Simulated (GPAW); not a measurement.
**CdTe: density, localisation and related maps**

Input file:

```
from ase.dft.bandgap import bandgap
from ase.io import write
from ase.spacegroup import crystal
from ase.units import Bohr, GPa
from gpaw import GPAW, PW
from gpaw.elf import elf_from_dft_calculation

# Te 4c
# Cd 4a
atoms = crystal(['Te', 'Cd'],
                basis=[[0.25, 0.25, 0.25],
                       [0.0, 0.0, 0.0]],
                spacegroup=216, setting=1,  # F-43m
                cellpar=[6.41, 6.41, 6.41, 90.0, 90.0, 90.0],
                primitive_cell=True)

calc = GPAW(mode=PW(510),
            xc='MGGA_X_R2SCAN+MGGA_C_R2SCAN',
            kpts={'size': (4, 4, 4), 'gamma': True},
            occupations={'name': 'fermi-dirac', 'width': 0.01},
            nbands=18,
            convergence={'density': 1e-05, 'energy': 1e-05},
            maxiter=150,
            txt='gpaw.txt')
atoms.calc = calc
energy = atoms.get_potential_energy()
forces = atoms.get_forces()
stress = atoms.get_stress()
calc.write('gs.gpw')
write('result.traj', atoms)
print(f'Energy: {energy:.6f} eV')
print('Forces (eV/A):')
print(forces.round(4))
print('Stress (GPa):', (stress / GPa).round(3))
print('Fermi level:', round(calc.get_fermi_level(), 4), 'eV')
print(f'Gap: {bandgap(calc)[0]:.4f} eV, direct: {bandgap(calc, direct=True)[0]:.4f} eV')

# fields on the real-space grid
write('density.cube', atoms, data=calc.get_pseudo_density() * Bohr**3)
write('potential.cube', atoms, data=calc.get_electrostatic_potential())
write('elf.cube', atoms, data=elf_from_dft_calculation(calc).data)
```

Launched as:

```sh
OMP_NUM_THREADS=1 python run.py
```

Below, planes, directions and counts refer to the conventional cell (a = 6.41 Å, b = 6.41 Å, c = 6.41 Å, α = 90.00°, β = 90.00°, γ = 90.00°).

Space group F-43m; computed pressure about 3 GPa in this cell.

Method: Kohn-Sham DFT of a periodic cell, r2SCAN, GPAW PAW data sets (gpaw-data 1.2.1) (GPAW).

Core electrons are frozen (PAW), and the valence fields are smoothed inside the atomic spheres.

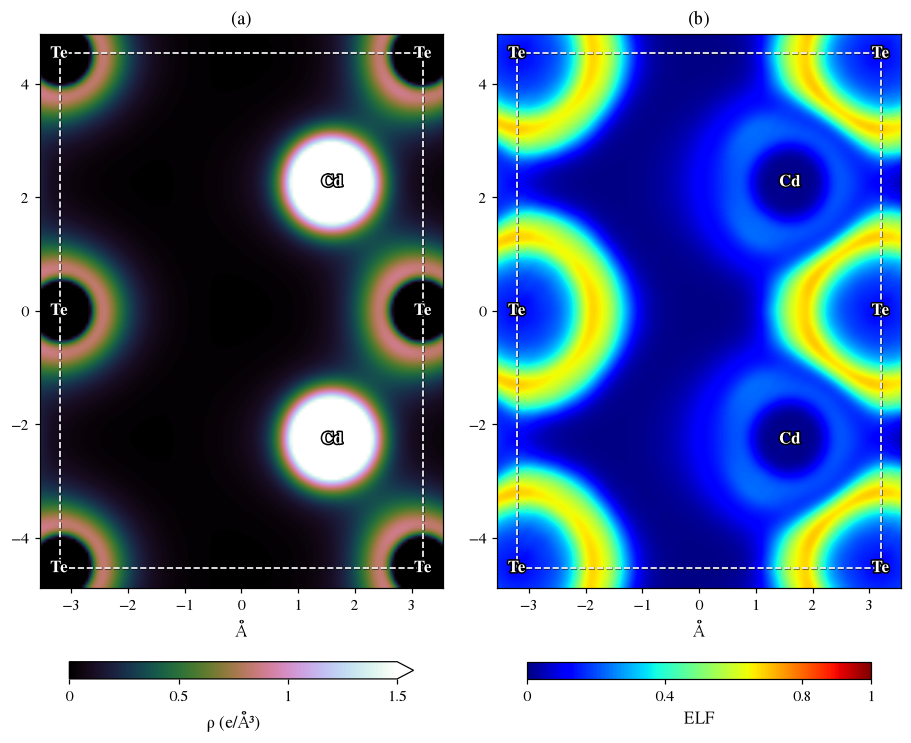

Figure 1. (a) valence pseudo-density; (b) ELF on the (110) plane of the conventional cell.

Interpret the plot.

Answer. Atoms in the plane: Te and Cd.
Cd–Te (2.78 Å): ρ is about 0.37 e/Å³ halfway; the ELF is about 0.50 at the midpoint.
Between the atoms the lowest density in this plane is 0.008 e/Å³.

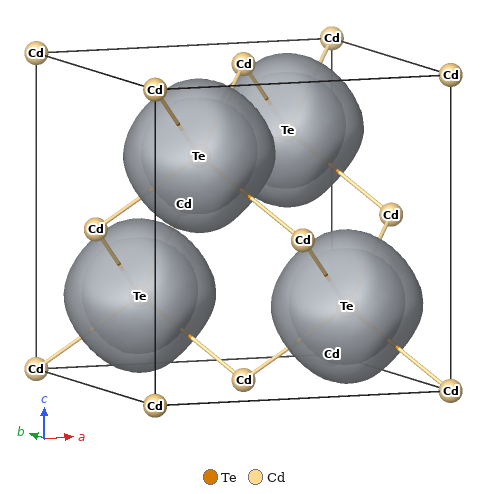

Figure 2. Isosurface of the electron localisation function at 0.6 (grey), seen slightly off an axis. Core shells and regions of very low density are left out. Sticks mark near contacts.

What do the ELF domains correspond to?

Answer. At this value the surface marks out four regions wrapped around Te (the valence shell of each), counted in one cell of 8 atoms. Regions shared between cells count once.

Metal or insulator at this level of theory?

Answer. It is gapped, with a Kohn–Sham gap of 1.4 eV on the k-point mesh (the band edges may lie off the mesh, which would make the gap smaller).

Timing: the GPAW run behind this (2 atoms in its input) took 16 s (wall time) on one thread of AMD EPYC 7B13 (Zen 3). The host was shared with other jobs.
